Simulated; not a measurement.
**Run report: Ni₃Si₆H, single-point calculation**

The run: single-point calculation of Ni₃Si₆H (slab, 10 atoms in the cell). Method and program: DFT, PBEsol, plane waves, PAW, no spin polarisation.

The structure derives from an entry of the Crystallography Open Database. Figures and captions count atoms from 1; the log counts them from 0 in places.

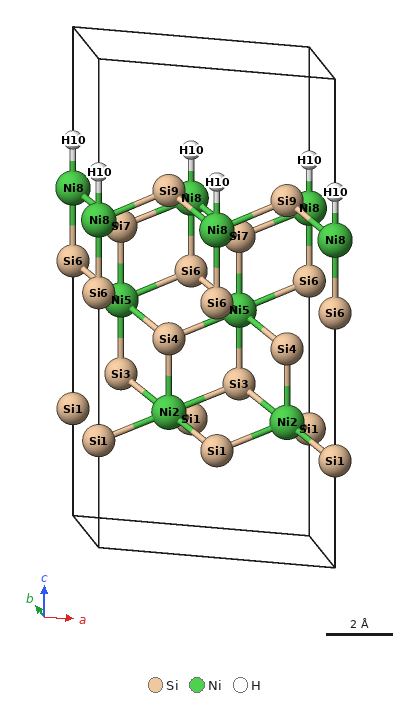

Figure 1. The structure as given in the input (ball-and-stick view of the 2 × 1 repeat of the cell, with the vacuum cut short, seen slightly off an axis; atoms are numbered from 1 in the order of the input). An atom can appear more than once, as a periodic image.

Summary

| quantity | value |
| --- | --- |
| outcome | converged |
| electrons treated | 79 |
| free energy | −21161.2184 eV |
| Fermi energy | 1.703 eV |
| gap on the k-point mesh | none (metallic) |
| largest force (length of the vector) | 0.725 eV/Å |
| hardware | 2 threads of Intel Xeon @ 2.90GHz (Ice Lake), 32 GiB of memory available, shared host |
| wall time | 16 s (CPU time 32 s) |
| peak memory | 0.71 GiB |

Notes

Settings chosen away from the usual ones: kpoints.mp_grid.grid set to [14, 14, 1] (from [9, 9, 1]); accuracy set to low; scf.n_extra_bands set to 4; basis.ecutwfc removed. These settings are looser than, or depart from, a standard set-up, so the numbers are not reference values for this system. The input asks for low accuracy. The run has no spin polarisation, so a magnetic state may lie lower.

Input file
```yaml
crystal:
  lattice:
    - [3.8123023701, 0.0, 0.0]
    - [-1.9061511851, 3.3015506994, 0.0]
    - [0.0, 0.0, 26.7818296266]
  atoms:
    - { symbol: Si, position: [0.0, 0.0, 0.317379362] }
    - { symbol: Ni, position: [0.6666666667, 0.3333333333, 0.3464357399] }
    - { symbol: Si, position: [0.3333333333, 0.6666666667, 0.3754921178] }
    - { symbol: Si, position: [0.6666666667, 0.3333333333, 0.4336048736] }
    - { symbol: Ni, position: [0.3333333333, 0.6666666667, 0.4630565409] }
    - { symbol: Si, position: [0.0, 0.0, 0.4929145445] }
    - { symbol: Si, position: [0.3333333333, 0.6666666667, 0.5506183912] }
    - { symbol: Ni, position: [0.0, 0.0, 0.579439324] }
    - { symbol: Si, position: [0.6666666667, 0.3333333333, 0.6097006128] }
    - { symbol: H, position: [0.0, 0.0, 0.6363592554] }
kpoints:
  mp_grid: { grid: [14, 14, 1] }
hamiltonian:
  xc: pbesol
scf:
  occupations: { method: gaussian, width: 0.1 }
  n_extra_bands: 4
output:
  forces: true
  eigenvalues: true
efield:
  axis: 3
  dipole_correction: true
  ramp_width: 0.04
accuracy: low
```

Run as:
```bash
dft run input.yaml --threads 2 --pin off --max-ram 5120MiB --backend cpu --events-out ev --progress --plain --runs-dir out
```

What the program printed
```
scf.n_extra_bands = 4 over 40 filled bands (N_el = 79.0): the run solves 44 bands
Engine: dft, x86_64-unknown-linux-gnu
Pseudopotentials: kind: paw
Pseudopotential: Si, paw, valence charge 4, recommended cutoff 420 eV (normal), Si.paw
Pseudopotential: Ni, paw, valence charge 18, recommended cutoff 420 eV (normal), Ni.paw
Pseudopotential: H, paw, valence charge 1, recommended cutoff 420 eV (normal), H.paw
Functional definition: PBEsol
  exchange = pbesol_x
  correlation = pbesol_c
Crystal: 10 atoms, lattice volume = 337.090 Å³
Basis set: ecut = 420 eV, 6569 PW (Γ), exchange–correlation on 54×54×360 points (8 copies of the dense FFT grid, shifted against one another)
Bands: 44, of which v1, the nominal top of the filled ones, is band 40 counted from 1 (39 counted from 0)
Symmetry: 6 space group operations
Space group: P3m1 (ITA 156), of the structure as read, at distance tolerance 7.0e-5 Å
k-points: 24 of 196 (time reversal used)
Non-local potential: Si, projectors of the file, l = 0: 2, l = 1: 2, l = 2: 2
Non-local potential: Ni, projectors of the file, l = 0: 3, l = 1: 2, l = 2: 3, l = 3: 1
Non-local potential: H, projectors of the file, l = 0: 2, l = 1: 1
PAW form: soft (Blöchl's): semilocal exchange-correlation on the pseudo side does not see the compensation charge
PAW frozen core: Si, regenerated for the run's functional, and the local potential with it (the file was generated under x = pbe(κ = 0.804, μ = 0.2195149727645171), c = pbe(β = 0.06672455060314922))
PAW frozen core: Ni, regenerated for the run's functional, and the local potential with it (the file was generated under x = pbe(κ = 0.804, μ = 0.2195149727645171), c = pbe(β = 0.06672455060314922))
PAW one-centre angular grid: Si, 110 points (default); XC on 64 Gauss nodes
PAW one-centre angular grid: Ni, 590 points (default); XC on 64 Gauss nodes
PAW one-centre angular grid: H, 110 points (default); XC on 64 Gauss nodes
Initial density: superposition of atomic densities (neutral atoms: chi_scale 0, normalization atom), corrected by the library's trained network
Initial wavefunctions: pseudopotential atomic-orbital guess
Functional: x = pbesol(κ = 0.804, μ = 0.12345679012345678), c = pbesol(β = 0.046)
SCF iter   1: F=—  HF=-21161.258250 eV  |F-HF|=—  |Δ(HF+E_count)|=         —  Δρ=1.17e-2  dr2=3.12e-1  ethr=1.77e-3  p=0.001 e·Å  D=4.80e-4 V/Å  ΔV_dip=-0.01 eV  dr2_dipole=1.05e-3  V_vac-E_F(+/−)=4.40/4.41 eV  ⟨swp⟩=9.5  Hψ=5626  notcnv=0
efield: sawtooth ramp at fractional position 0.9569 (placed from the atoms, in the widest stretch of the axis that holds none; the zero of the levels goes with the place), width 0.0400; the density the first Hamiltonian is built on has a dipole p = 0.001 e·Å; the dipole correction subtracts the counter field D = 4.80e-4 V/Å, which shifts the + side's vacuum level by -0.01 eV against the − side's; the planar-averaged density in the ramp window peaks in size at 2.0e-6 e/Å³
preconditioner: auto → LDOS  [insulator: Δε(μ)=0.129 eV  Ē_g=5.933 eV  σ=0.100 eV  W_gap=0.57  n_scr=72 (ndim 8)  ℏωp=15.0 eV  f_vac=0.576  D(μ)=2.27/eV (n_scr^D=8)  ε∞_Penn≈7.4  β→1.0]
SCF iter   2: F=—  HF=-21161.405789 eV  |F-HF|=—  |Δ(HF+E_count)|=   1.48e-1  Δρ=2.70e-2  dr2=1.60e0  ethr=3.95e-4  p=-0.000 e·Å  D=-3.28e-6 V/Å  ΔV_dip=0.00 eV  dr2_dipole=1.97e-3  V_vac-E_F(+/−)=4.50/4.50 eV  ⟨swp⟩=2.4  Hψ=2359  notcnv=0  defer=10  recentre
SCF iter   3: F=—  HF=-21161.224150 eV  |F-HF|=—  |Δ(HF+E_count)|=   1.82e-1  Δρ=4.80e-3  dr2=4.88e-2  ethr=3.95e-4  p=0.001 e·Å  D=6.45e-4 V/Å  ΔV_dip=-0.02 eV  dr2_dipole=1.79e-5  V_vac-E_F(+/−)=4.45/4.46 eV  ⟨swp⟩=3.2  Hψ=2178  notcnv=0  defer=10
SCF iter   4: F=—  HF=-21161.218093 eV  |F-HF|=—  |Δ(HF+E_count)|=   6.06e-3  Δρ=8.24e-4  dr2=1.67e-3  ethr=6.18e-5  p=0.001 e·Å  D=7.33e-4 V/Å  ΔV_dip=-0.02 eV  dr2_dipole=5.22e-6  V_vac-E_F(+/−)=4.48/4.50 eV  ⟨swp⟩=2.1  Hψ=1935  notcnv=0  defer=10
SCF iter   5: F=—  HF=-21161.218337 eV  |F-HF|=—  |Δ(HF+E_count)|=   2.44e-4  Δρ=5.31e-4  dr2=5.71e-4  ethr=2.11e-6  p=0.001 e·Å  D=7.83e-4 V/Å  ΔV_dip=-0.02 eV  dr2_dipole=3.53e-7  V_vac-E_F(+/−)=4.48/4.50 eV  ⟨swp⟩=2.0  Hψ=1906  notcnv=0  defer=10
SCF iter   6: F=—  HF=-21161.218330 eV  |F-HF|=—  |Δ(HF+E_count)|=   6.68e-6  Δρ=1.23e-4  dr2=4.26e-5  ethr=7.22e-7  p=0.001 e·Å  D=7.92e-4 V/Å  ΔV_dip=-0.02 eV  dr2_dipole=1.13e-9  V_vac-E_F(+/−)=4.49/4.51 eV  ⟨swp⟩=2.7  Hψ=2144  notcnv=0  defer=10
SCF iter   7: F=—  HF=-21161.218424 eV  |F-HF|=—  |Δ(HF+E_count)|=   9.34e-5  Δρ=8.84e-5  dr2=1.79e-5  ethr=5.39e-8  p=0.002 e·Å  D=8.47e-4 V/Å  ΔV_dip=-0.02 eV  dr2_dipole=7.55e-8  V_vac-E_F(+/−)=4.49/4.51 eV  ⟨swp⟩=2.2  Hψ=1819  notcnv=0  defer=10
SCF iter   8: F=—  HF=-21161.218423 eV  |F-HF|=—  |Δ(HF+E_count)|=   7.96e-7  Δρ=1.95e-5  dr2=1.11e-6  ethr=2.27e-8  p=0.002 e·Å  D=8.71e-4 V/Å  ΔV_dip=-0.02 eV  dr2_dipole=1.20e-7  V_vac-E_F(+/−)=4.49/4.51 eV  ⟨swp⟩=2.0  Hψ=1381  notcnv=0  defer=10
SCF iter   9: F=—  HF=-21161.218423 eV  |F-HF|=—  |Δ(HF+E_count)|=   4.03e-7  Δρ=1.41e-5  dr2=4.83e-7  ethr=1.40e-9  p=0.002 e·Å  D=8.95e-4 V/Å  ΔV_dip=-0.02 eV  dr2_dipole=1.54e-8  V_vac-E_F(+/−)=4.49/4.51 eV  ⟨swp⟩=2.2  Hψ=1860  notcnv=0  defer=10
SCF iter  10: F=-21161.218424 eV  HF=-21161.218424 eV  |F-HF|=4.96e-8  |Δ(HF+E_count)|=   1.74e-7  Δρ=3.14e-6  dr2=3.30e-8  ethr=1.27e-10  p=0.002 e·Å  D=9.15e-4 V/Å  ΔV_dip=-0.02 eV  dr2_dipole=1.80e-10  V_vac-E_F(+/−)=4.49/4.51 eV  ⟨swp⟩=7.4  Hψ=5447  notcnv=0
SCF 1 converged in 10 iterations: F = -21161.218424 eV  dr2 = 3.30e-8
  greatest PAW one-centre occupation: 1.001 electrons in one spin orbital (limit 2), on the Ni atom at site 1 (counted from 0), in its partial waves of l = 1
```

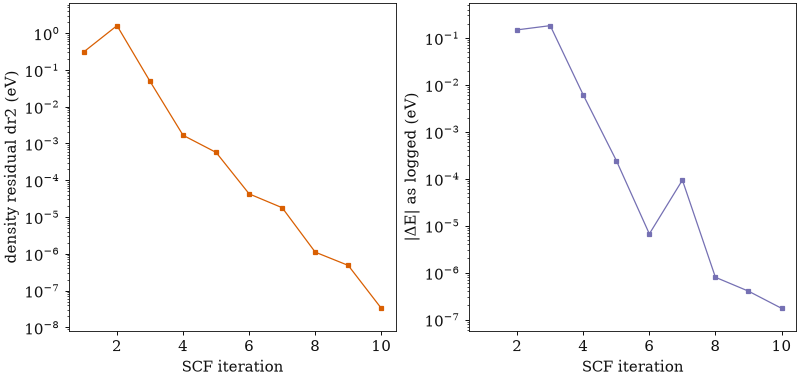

Figure 2. Convergence of the self-consistent field: density residual dr2 and size of the energy change against the SCF iteration. The residual comes down, with one marked jump up, by a factor of about 5, at step 2.

```
SCF converged after 10 iterations
Free energy (F): -21161.218424 eV
Harris-Foulkes:  -21161.218424 eV  (|F-HF|=4.96e-8)
Internal energy: -21161.206702 eV  (E = F + TS)
E sigma→0 (E₀):  -21161.212563 eV
Entropy (-TS):   -0.011722 eV (-1.172 meV/atom)
Fermi energy:    1.702882 eV
Dipole field:    D = 0.000901 V/Å  (p = 0.001679 e·Å, saw-weighted, corrected)
Work function:   Φ+ = 4.4879 eV   Φ− = 4.5121 eV
Levels:          The Fermi level and band energies are counted from a zero that moves with the ramp; work functions are not
--- Per-component energies (eV) ---
  E_band       = -1908.253389
  E_kinetic    = 1117.028339
  E_local      = -101136.898213  (includes V_loc(G=0)·N_el)
  E_nonlocal   = 2045.155239
  E_hartree    = 49132.363824
  E_xc         = -598.665986
  E_vxc        = -631.562034  (∫ρ·V_xc dr)
  E_paw        = -7767.142272  (= ΣΔE_a)
  E_vpaw       = -1566.712340  (= ΣTr[D̂ρ^β])
  E_aug_tail   = 0.000551  (compensation charges beyond the density's cutoff)
  E_efield     = 0.000001  (sawtooth field / dipole correction)
  E_vefield    = 0.022130  (∫n·V_field dr)
  E_ewald      = 36046.170585
  E_core_change = 0.781230  (= ΣΔE_core)
  E_smearing   = -0.011722  (= −TS)
  E_closure    = 0.000000  (closes the sum)
  Σ components = -21161.218424   (vs F -21161.218424, Δ=0.00e0)
--- Forces (eV/Å), atoms counted from 1 ---
  atom   1  Si    -0.00000000     0.00000000     0.72497027
  atom   2  Ni    -0.00000000    -0.00000000     0.08570998
  atom   3  Si    -0.00000000    -0.00000000    -0.49303568
  atom   4  Si     0.00000000     0.00000000    -0.27165057
  atom   5  Ni    -0.00000000     0.00000000    -0.04062576
  atom   6  Si    -0.00000000     0.00000000     0.02301997
  atom   7  Si     0.00000000     0.00000000     0.05957834
  atom   8  Ni     0.00000000    -0.00000000    -0.03840457
  atom   9  Si    -0.00000000     0.00000000    -0.06298741
  atom  10  H      0.00000000     0.00000000     0.01344068
  max |Σ_I F_I| component: 1.52e-5 eV/Å
--- Band table (eV; the first three rows and the last of 24) ---
  k-point 0: bands = ["-102.6218", "-102.3728", "-102.1188", "-63.1651", "-63.1634", "-63.1634", "-62.9998", "-62.8792", "-62.8792", "-62.6890", "-62.6890", "-62.6107", "-11.6919", "-10.6234", "-9.2278", "-6.9703", "-5.1069", "-3.9199", "-3.2973", "-3.2973", "-2.8656", "-2.8656", "-2.7440", "-2.7440", "-2.1796", "-1.7568", "-1.7568", "-1.5113", "-1.5113", "-1.4311", "-1.1968", "-1.1968", "0.2269", "1.0466", "1.0466", "2.2795", "2.2795", "2.3357", "2.6944", "3.2217", "3.5613", "3.5613", "3.7930", "3.9799"]
  k-point 1: bands = ["-102.6218", "-102.3728", "-102.1188", "-63.1651", "-63.1634", "-63.1634", "-62.9998", "-62.8792", "-62.8792", "-62.6890", "-62.6890", "-62.6107", "-11.6246", "-10.5573", "-9.1610", "-6.9247", "-5.0898", "-3.9367", "-3.3968", "-3.2854", "-2.9517", "-2.8460", "-2.8289", "-2.7113", "-2.1145", "-1.8102", "-1.7846", "-1.5384", "-1.5046", "-1.4724", "-1.2021", "-1.1964", "0.2329", "0.6049", "0.8545", "1.5781", "2.0594", "2.3116", "2.6581", "2.9803", "3.3697", "3.3731", "3.4811", "3.9572"]
  k-point 2: bands = ["-102.6218", "-102.3728", "-102.1188", "-63.1651", "-63.1635", "-63.1634", "-62.9998", "-62.8793", "-62.8792", "-62.6891", "-62.6890", "-62.6107", "-11.4234", "-10.3599", "-8.9618", "-6.7935", "-5.0636", "-4.0788", "-3.5815", "-3.2495", "-3.2412", "-2.9899", "-2.7943", "-2.6143", "-2.0797", "-1.9334", "-1.8445", "-1.7042", "-1.4980", "-1.4975", "-1.2152", "-1.1753", "-0.1357", "0.2306", "0.4414", "0.7020", "1.5567", "1.5609", "2.2188", "2.6759", "2.6978", "2.9578", "3.6010", "4.2412"]
  k-point 23: bands = ["-102.6218", "-102.3728", "-102.1188", "-63.1650", "-63.1640", "-63.1638", "-62.9997", "-62.8798", "-62.8797", "-62.6895", "-62.6894", "-62.6106", "-7.9839", "-7.8699", "-7.2858", "-7.1929", "-6.5142", "-6.2745", "-5.0911", "-4.5989", "-4.1313", "-3.7557", "-3.2476", "-2.8708", "-2.6396", "-2.4897", "-2.0594", "-2.0076", "-1.7651", "-1.6841", "-1.5490", "-1.3699", "-1.1961", "-1.1361", "-1.0153", "-0.8652", "-0.8085", "-0.2447", "0.5263", "1.1695", "1.4220", "3.1666", "3.4736", "3.8096"]
```
